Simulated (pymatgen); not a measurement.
# X-ray and neutron powder patterns of Ba₆Fe₈S₁₅

Ba₆Fe₈S₁₅ (space group I4/m, No. 87), a = 11.408 Å and c = 10.256 Å. Both patterns were computed from this one structure by kinematic theory, for Co Kα radiation (1.7903 Å) and neutrons of 1.5402 Å (nuclear scattering alone). The axis d doesn’t depend on the wavelength, so lines of the same planes stand at the same place.

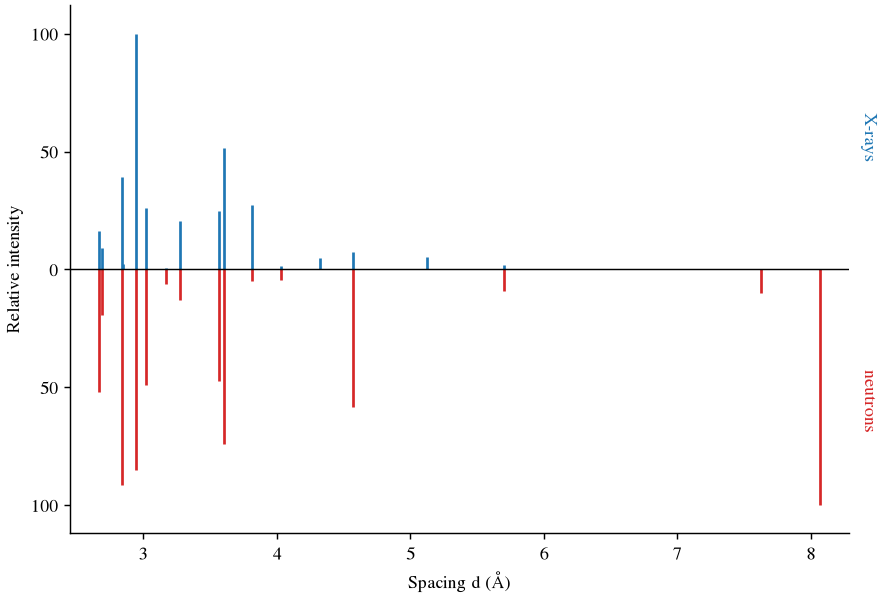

In the range that both cover, (132) (d = 2.950 Å) is the strongest line with X-rays and (110) (d = 8.067 Å) with neutrons. (213) goes from 39 % with X-rays to 91 % with neutrons. X-rays scatter from electrons, so Ba with 56 of them outweighs S with 16, and the atoms' scattering falls off towards small d. Neutrons scatter from nuclei, without such a fall-off, and with scattering lengths that have nothing to do with the number of electrons: 5.1 fm for Ba, 9.4 fm for Fe and 2.8 fm for S. Both patterns are scaled to their strongest line in the range shown; lines under about 2 % are missing.

Measured cost of the runs behind these results (pymatgen, Ba6Fe8S15), all on 1 thread of AMD EPYC 7R43 (Zen 3), shared host:

| run | wall time |
| --- | --- |
| X-ray powder pattern | 1.9 s |
| neutron powder pattern | 2 s |
